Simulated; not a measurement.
The system is VS2, space group P-3m1.

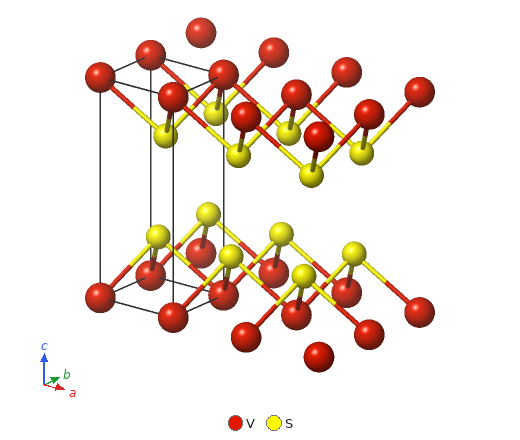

The structure (vanadium red, sulfur yellow). Bonds to atoms that aren't drawn are left out. 3×2×1 cells are drawn. Some periodic images of atoms are drawn too.

```cif
data_structure
_symmetry_space_group_name_H-M 'P 1'
_symmetry_Int_Tables_number 1
_cell_length_a 3.2697
_cell_length_b 3.2697
_cell_length_c 5.9331
_cell_angle_alpha 90.000
_cell_angle_beta 90.000
_cell_angle_gamma 120.000
_cell_volume 54.93
loop_
_atom_site_label
_atom_site_type_symbol
_atom_site_fract_x
_atom_site_fract_y
_atom_site_fract_z
_atom_site_occupancy
V1 V 0.00000 0.00000 0.00000 1
S2 S 0.66667 0.33333 0.76062 1
S3 S 0.33333 0.66667 0.23938 1
```

Method: PBE with U = 3.2 eV on V d; plane-wave spin-polarised DFT, collinear, default PAW files, self-consistent single point. Run with cutoff 420 eV, 12×12×6 k-mesh, Fermi-Dirac occupations, smearing width 0.1 eV, initial order ferro +, supercell matrix ([1, 0, 0], [0, 1, 0], [0, 0, 1]), start orbitals atoms, starting moments 2 0 0 μB. The run is spin-polarised. Functional: PBE with U = 3.2 eV on V d. The cell is a computed entry of a database, at its computed volume; whether it is the phase that this substance takes at low temperature was not checked, so the results belong to this structure alone. This state has no gap, for one spin at least.

**Question.** What does the calculation give for the site moment?

The site moments add up to 0.94 μB, near the cell's 1.08 μB; the rest lies between the atoms. Symmetry leaves 2 kinds of site among the 3 atoms, and equivalent atoms carry values of equal size. Of the site moment by atom, the largest in size is 1.25 μB, on V1.

Site moment by atom:

```tsv
atom	site moment (μB)
V1	1.25
S2	-0.15
S3	-0.15
```

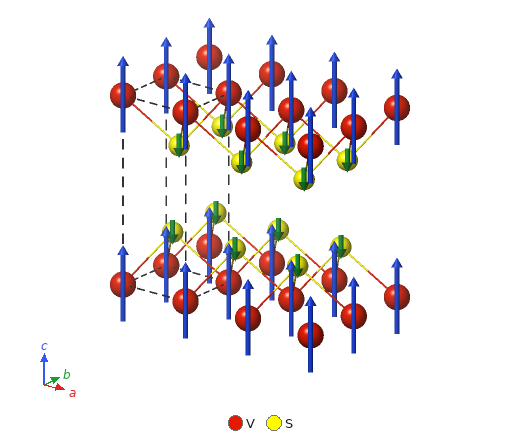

Site moment as arrows, the longest 1.25 μB. Up and down stand for the sign. Arrows give size and sign along the axis of quantisation, drawn up and down the page. Each arrow also spans its atom, so small moments look longer than they are. The two directions have two colours.

Run time: 4.1 min on 2 threads of Arm Neoverse V2, shared host (SCF, PBE+U, spin-polarised, VS2, 3 atoms, k-mesh 12×12×6, cutoff 420 eV).

[Logs and program files are shortened in this print: banners, set-up blocks, solver, clock and traceback lines can be left out without a mark of their own.]

[Logs are printed without paths, hosts, clocks, repeated set-up lines and the standing remarks that a program may print on its own settings, such as how far it seeks lower states.]

[Hosts, paths, dates, database ids (printed as entryN), source tags and the programs' standing remarks are cut or masked in the printed files.]

[Where a cell is said to come from a database of computed structures, the database is the Materials Project.]
